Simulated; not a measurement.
# CH₄F₂Si: a spread of methods and bases, part 2 of 2

Gaussian basis; the settings change from run to run.

## (7) BLYP/aug-cc-pVDZ

Options: finite nuclei, D3(BJ) dispersion.

The input, in.yaml:

```yaml
crystal:
  periodic: [false, false, false]
  atoms:
    - {symbol: F, position_ang: [-0.722585, 1.651526, -0.700917]}
    - {symbol: C, position_ang: [-0.227564, 0.871987, 0.336253]}
    - {symbol: Si, position_ang: [0.286248, -0.832236, -0.273438]}
    - {symbol: F, position_ang: [-1.008860, -1.674584, -0.683441]}
    - {symbol: H, position_ang: [-0.998126, 0.800210, 1.112206]}
    - {symbol: H, position_ang: [0.635336, 1.387643, 0.776193]}
    - {symbol: H, position_ang: [0.966978, -1.539066, 0.840635]}
    - {symbol: H, position_ang: [1.160671, -0.722581, -1.463290]}
basis:
  gaussian: {orbitals: aug-cc-pVDZ, nuclear_model: gaussian}
hamiltonian: {xc: {name: BLYP}, dispersion: d3bj}
```

Launch:

```sh
$ dft run in.yaml --threads 2 --pin off --events-out ev --progress --plain --max-ram 4352MiB
```

Output:

```text
Functional definition: BLYP
  name "BLYP"
  cite "Becke, Phys. Rev. A 38, 3098 (1988) doi:10.1103/PhysRevA.38.3098"
  cite "Lee, Yang & Parr, Phys. Rev. B 37, 785 (1988) doi:10.1103/PhysRevB.37.785"
  parameter beta = 0.0042
  parameter a = 0.04918
  parameter b = 0.132
  parameter c = 0.2533
  parameter d = 0.349
  exchange = b88_x(beta = beta)
  correlation = lyp_c(a = a, b = b, c = c, d = d)
1193 factors; their error is unknown
mean field evaluation 1: about -14407.4489 eV, gradient 5.6e1 eV
mean field evaluation 2: about -14396.8280 eV, gradient 9.2e1 eV
mean field evaluation 4: about -14414.0336 eV, gradient 6.8e0 eV
mean field evaluation 8: about -14414.0670 eV, gradient 2.2e-1 eV
mean field evaluation 16: about -14414.0671 eV, gradient 4.8e-5 eV
mean field -14414.06710373 eV, -529.7071958564 hartree, gradient 4.8e-5 eV, S^2 0.000000; 0 other end points of the search recorded, 0 dependent functions left out
reference -14414.06752414 eV, -529.7072113062 hartree; 21, 21 occupied and 111, 111 virtual orbitals, 1193 factors
Total energy: -14414.33200472 eV, -529.7169307884 hartree
```

Run time: 2.5 s. Hardware: 2 threads of Arm Neoverse V1, shared host; peak memory 0.36 GiB.

## (8) LC-wPBE/def2-SVP

Set apart from the defaults: atoms shaken by 0.03 Å.

The input, in.yaml:

```yaml
crystal:
  periodic: [false, false, false]
  atoms:
    - {symbol: F, position_ang: [-0.679762, 1.620327, -0.760567]}
    - {symbol: C, position_ang: [-0.260784, 0.809382, 0.307051]}
    - {symbol: Si, position_ang: [0.247036, -0.845468, -0.319678]}
    - {symbol: F, position_ang: [-1.015807, -1.598876, -0.704659]}
    - {symbol: H, position_ang: [-0.963088, 0.856517, 1.077664]}
    - {symbol: H, position_ang: [0.578593, 1.325637, 0.881549]}
    - {symbol: H, position_ang: [0.929947, -1.584755, 0.840696]}
    - {symbol: H, position_ang: [1.134073, -0.755369, -1.386515]}
basis:
  gaussian: {orbitals: def2-SVP}
hamiltonian: {xc: {name: LC-wPBE}}
output: {forces: true}
```

Same command.

Output, shortened:

```text
Functional definition: LC-wPBE
  name "LC-wPBE"
  cite "Vydrov & Scuseria, J. Chem. Phys. 125, 234109 (2006) doi:10.1063/1.2409292"
  cite "Heyd & Scuseria, J. Chem. Phys. 120, 7274 (2004) doi:10.1063/1.1668634"
  cite "Ernzerhof & Perdew, J. Chem. Phys. 109, 3313 (1998) doi:10.1063/1.476928"
  cite "Perdew, Burke & Ernzerhof, Phys. Rev. Lett. 77, 3865 (1996) doi:10.1103/PhysRevLett.77.3865"
  parent pbe
[...]
882 factors; their error is unknown
284 factors; integrals over basis functions are off by at most 1.2e-5 eV
[...]
mean field -14400.44219005 eV, -529.2064895140 hartree, gradient 1.9e-5 eV, S^2 0.000000; 0 other end points of the search recorded, 0 dependent functions left out
[...]
reference -14400.44219005 eV, -529.2064895142 hartree; 21, 21 occupied and 59, 59 virtual orbitals, 882 factors
Total energy: -14400.44219005 eV, -529.2064895142 hartree
Atom 0 at    -0.679762     1.620327    -0.760567 Å, force     0.227423    -0.400931     0.574953 eV/Å
Atom 1 at    -0.260784     0.809382     0.307051 Å, force     2.235648     2.078061    -0.801692 eV/Å
Atom 2 at     0.247036    -0.845468    -0.319678 Å, force     2.859759     1.154996     3.635888 eV/Å
Atom 3 at    -1.015807    -1.598876    -0.704659 Å, force    -3.845234    -2.507543    -1.398408 eV/Å
Atom 4 at    -0.963088     0.856517     1.077664 Å, force    -2.154254    -0.468616     1.350886 eV/Å
Atom 5 at     0.578593     1.325637     0.881549 Å, force    -0.238376    -0.433310    -1.052213 eV/Å
Atom 6 at     0.929947    -1.584755     0.840696 Å, force    -0.352193     0.345370    -0.568142 eV/Å
Atom 7 at     1.134073    -0.755369    -1.386515 Å, force     1.267226     0.231971    -1.741272 eV/Å
Dipole moment:     0.243421    -0.035873     0.289795 e Å
```

It took 1.4 s on 2 threads of Arm Neoverse V1, shared host; peak memory 0.36 GiB.

Largest force 4.799 eV/Å, dipole 1.83 D.

## (9) BHLYP/6-31G*

Set apart from the defaults: unrestricted orbitals, atoms shaken by 0.03 Å, D4 dispersion.

The input, in.yaml:

```yaml
crystal:
  periodic: [false, false, false]
  atoms:
    - {symbol: F, position_ang: [-0.734043, 1.624614, -0.705084]}
    - {symbol: C, position_ang: [-0.240035, 0.868995, 0.366880]}
    - {symbol: Si, position_ang: [0.267420, -0.822519, -0.262581]}
    - {symbol: F, position_ang: [-0.998241, -1.707198, -0.716034]}
    - {symbol: H, position_ang: [-1.018211, 0.806358, 1.142275]}
    - {symbol: H, position_ang: [0.622224, 1.405428, 0.833616]}
    - {symbol: H, position_ang: [0.939395, -1.532663, 0.909851]}
    - {symbol: H, position_ang: [1.086138, -0.776086, -1.488479]}
basis:
  gaussian: {orbitals: "6-31G*"}
magnetization: {spin_polarized: true, initial_magnetization: 0}
hamiltonian: {xc: {name: BHLYP}, dispersion: d4}
output: {forces: true}
```

Same command.

Output, shortened:

```text
Functional definition: BHLYP
  name "BHLYP"
  cite "Becke, J. Chem. Phys. 98, 1372 (1993) doi:10.1063/1.464304"
  cite "Becke, Phys. Rev. A 38, 3098 (1988) doi:10.1103/PhysRevA.38.3098"
  cite "Lee, Yang & Parr, Phys. Rev. B 37, 785 (1988) doi:10.1103/PhysRevB.37.785"
[...]
690 factors; integrals over basis functions are off by at most 7.0e-4 eV
[...]
mean field -14411.28723073 eV, -529.6050374079 hartree, gradient 4.0e-5 eV, S^2 0.000000; 0 other end points of the search recorded, 0 dependent functions left out
[...]
reference -14411.28736413 eV, -529.6050423103 hartree; 21, 21 occupied and 51, 51 virtual orbitals, 690 factors
Total energy: -14411.42742966 eV, -529.6101896236 hartree
Atom 0 at    -0.734043     1.624614    -0.705084 Å, force     0.251228    -0.222212     0.575341 eV/Å
Atom 1 at    -0.240035     0.868995     0.366880 Å, force     0.077726     0.676148     0.113329 eV/Å
Atom 2 at     0.267420    -0.822519    -0.262581 Å, force     0.096723    -1.063549     0.288111 eV/Å
Atom 3 at    -0.998241    -1.707198    -0.716034 Å, force     0.076193     0.313603     0.335959 eV/Å
Atom 4 at    -1.018211     0.806358     1.142275 Å, force     0.223522     0.009920    -0.344166 eV/Å
Atom 5 at     0.622224     1.405428     0.833616 Å, force    -0.643551    -0.382720    -0.501479 eV/Å
Atom 6 at     0.939395    -1.532663     0.909851 Å, force    -0.284181     0.416910    -0.731281 eV/Å
Atom 7 at     1.086138    -0.776086    -1.488479 Å, force     0.202340     0.251900     0.264185 eV/Å
Dipole moment:     0.334556     0.056480     0.384729 e Å
```

It took 2.3 s on 2 threads of Arm Neoverse V1, shared host; peak memory 0.36 GiB.

Largest force 1.106 eV/Å, dipole 2.46 D, ⟨S²⟩ 0.000.

## (10) r2SCAN0/def2-TZVPD

Options: D3(BJ) with three-body dispersion.

The input, in.yaml:

```yaml
crystal:
  periodic: [false, false, false]
  atoms:
    - {symbol: F, position_ang: [-0.722585, 1.651526, -0.700917]}
    - {symbol: C, position_ang: [-0.227564, 0.871987, 0.336253]}
    - {symbol: Si, position_ang: [0.286248, -0.832236, -0.273438]}
    - {symbol: F, position_ang: [-1.008860, -1.674584, -0.683441]}
    - {symbol: H, position_ang: [-0.998126, 0.800210, 1.112206]}
    - {symbol: H, position_ang: [0.635336, 1.387643, 0.776193]}
    - {symbol: H, position_ang: [0.966978, -1.539066, 0.840635]}
    - {symbol: H, position_ang: [1.160671, -0.722581, -1.463290]}
basis:
  gaussian: {orbitals: def2-TZVPD}
hamiltonian: {xc: {name: r2SCAN0}, dispersion: d3bjatm}
output: {forces: true}
```

The command is unchanged.

Output, shortened:

```text
Functional definition: r2SCAN0
  name "r2SCAN0"
  cite "Bursch, Neugebauer, Ehlert & Grimme, J. Chem. Phys. 156, 134105 (2022) doi:10.1063/5.0086040"
  cite "Furness, Kaplan, Ning, Perdew & Sun, J. Phys. Chem. Lett. 11, 8208 (2020) doi:10.1021/acs.jpclett.0c02405"
  cite "Furness, Kaplan, Ning, Perdew & Sun, J. Phys. Chem. Lett. 11, 9248 (2020) doi:10.1021/acs.jpclett.0c03077"
  parent r2scan
[...]
1068 factors; their error is unknown
[...]
mean field -14413.49147006 eV, -529.6860417094 hartree, gradient 2.9e-5 eV, S^2 0.000000; 0 other end points of the search recorded, 0 dependent functions left out
[...]
reference -14413.49148490 eV, -529.6860422546 hartree; 21, 21 occupied and 175, 175 virtual orbitals, 1068 factors
Total energy: -14413.52850886 eV, -529.6874028600 hartree
Atom 0 at    -0.722585     1.651526    -0.700917 Å, force     0.045074    -0.074183     0.102009 eV/Å
Atom 1 at    -0.227564     0.871987     0.336253 Å, force     0.024949    -0.039533     0.069910 eV/Å
Atom 2 at     0.286248    -0.832236    -0.273438 Å, force    -0.140399    -0.119018    -0.070218 eV/Å
Atom 3 at    -1.008860    -1.674584    -0.683441 Å, force     0.270744     0.191010     0.089392 eV/Å
Atom 4 at    -0.998126     0.800210     1.112206 Å, force     0.100449     0.034246    -0.122922 eV/Å
Atom 5 at     0.635336     1.387643     0.776193 Å, force    -0.138825    -0.051496    -0.075846 eV/Å
Atom 6 at     0.966978    -1.539066     0.840635 Å, force    -0.072841     0.069468    -0.102339 eV/Å
Atom 7 at     1.160671    -0.722581    -1.463290 Å, force    -0.089150    -0.010494     0.110015 eV/Å
Dipole moment:     0.317110     0.003034     0.348476 e Å
```

Run time: 7.5 s. Hardware: 2 threads of Arm Neoverse V1, shared host; peak memory 0.43 GiB.

Largest force 0.343 eV/Å, dipole 2.26 D.

## (11) The runs in one table

| level | charge | multiplicity | geometry | functions | energy (eV) | time |
| --- | --- | --- | --- | --- | --- | --- |
| SVWN5/cc-pVDZ | 0 | 1 | relaxed | 80 | -14337.735 | 0.75 s |
| B2PLYP/cc-pVTZ | 0 | 1 | shaken | 180 | -14407.853 | 8.5 s |
| PBE0-DH/cc-pVTZ-DK | 1 | 2 | relaxed | 180 | -14417.369 | 95 s |
| SPW92/def2-mTZVP | 1 | 2 | scaled | 91 | -14323.383 | 2.5 s |
| RPBE/cc-pVTZ | 0 | 1 | relaxed | 180 | -14416.778 | 2.4 s |
| BLYP/aug-cc-pVDZ | 0 | 1 | relaxed | 132 | -14414.332 | 2.5 s |
| LC-wPBE/def2-SVP | 0 | 1 | shaken | 80 | -14400.442 | 1.4 s |
| BHLYP/6-31G* | 0 | 1 | shaken | 72 | -14411.427 | 2.3 s |
| r2SCAN0/def2-TZVPD | 0 | 1 | relaxed | 196 | -14413.529 | 7.5 s |

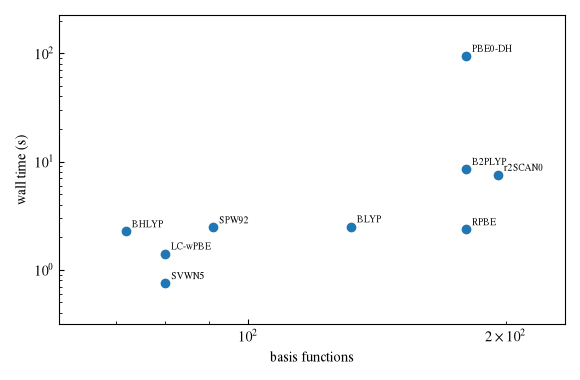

Wall time against the number of basis functions (shared host).

## (12) Outcome

What follows sums up all 2 parts.

| quantity | value |
| --- | --- |
| runs | 9 |
| quickest | SVWN5/cc-pVDZ, 0.75 s |
| slowest | PBE0-DH/cc-pVTZ-DK, 95 s |
| spread of total energies, same state and geometry | 79.0 eV |
| dipole, same state and geometry | 1.89 to 2.26 D |

In words: Run time spans a factor of 126, from SVWN5/cc-pVDZ to PBE0-DH/cc-pVTZ-DK. The jobs differ in tasks and options as well as level. Total energies at one charge and spin differ by 79 eV between levels, so only differences within one level mean anything. At the PBE0-D4/def2-TZVP geometry and in the same state, runs without warnings or point charges leave forces up to 1.70 eV/Å (SVWN5/cc-pVDZ), against 16.3 eV/Å where the atoms were moved. At that geometry and state the dipole changes by 19 % between the lowest and highest value.
